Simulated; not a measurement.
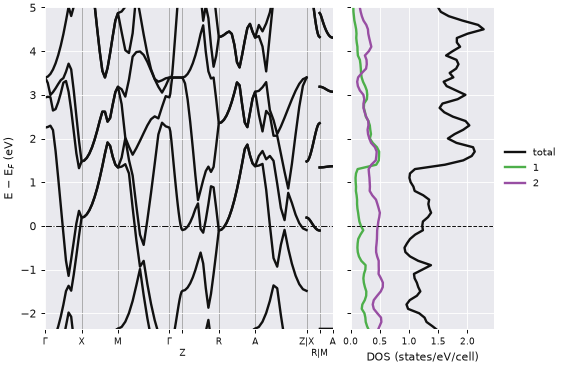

Band structure and density of states. Energies are counted from the Fermi level. The partial curves are projected on Löwdin-orthogonalised atomic shells; they sum to less than the total at higher energies, where shells without a projector contribute.

Structure: NaBe, space group P4/nmm, 4 atoms in the cell.

Level of theory: DFT PBE, scalar-relativistic, plane waves, PAW, no spin polarisation, 16×16×6 k mesh, 420 eV cutoff, Gaussian smearing of 0.1 eV.

> The numbered curves are projections. Which is which? The candidates: Be 2s, Na 3s.

1 is Be 2s; 2 is Na 3s.

> Does this material conduct, going by its bands?

A metal: 2 bands cross the Fermi level along this path.

The structure is an invented one, so it need not be a known or stable phase.

Time and hardware: the PBE single point behind this (4 atoms in its input) took 87 s (wall time) on one thread of Arm Neoverse V1, with a peak memory of 0.55 GiB. The host was shared, and the program was a development build.
